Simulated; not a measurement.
# How AlN refracts light

AlN (space group F4̄3m, No. 216), a = 4.377 Å. The run used PBEsol, for independent particles, on a mesh of 14 × 14 × 14 k-points with the bands interpolated in between, with Gaussian lines of 0.17 eV full width. The curves follow from the dielectric function.

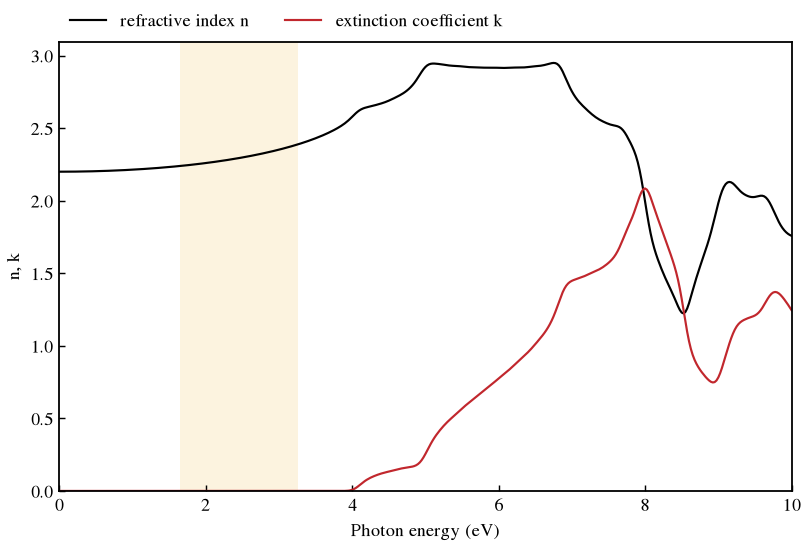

Far below the gap n is 2.20, and at 3 eV it has grown to 2.35. The smallest vertical gap is 4.06 eV. Visible light is shaded. All of it lies below the calculated gap, so a perfect crystal would be colourless at this level.

Excitons, which would raise the index near the gap, are left out. Local fields are left out too. The smallest gap of all, 3.19 eV, is indirect; the weak absorption that sets in there needs phonons and is missing here. Since PBEsol tends to underestimate gaps, a measured index is probably lower. AlN normally takes another structure (P6₃mc).

Run time: 3 s on 4 threads of Intel Xeon at 2.70GHz, shared host (SCF, optical response and bands, PBEsol, AlN, 2 atoms, k-mesh 9×9×9, cutoff 420 eV, dense mesh 14×14×14).
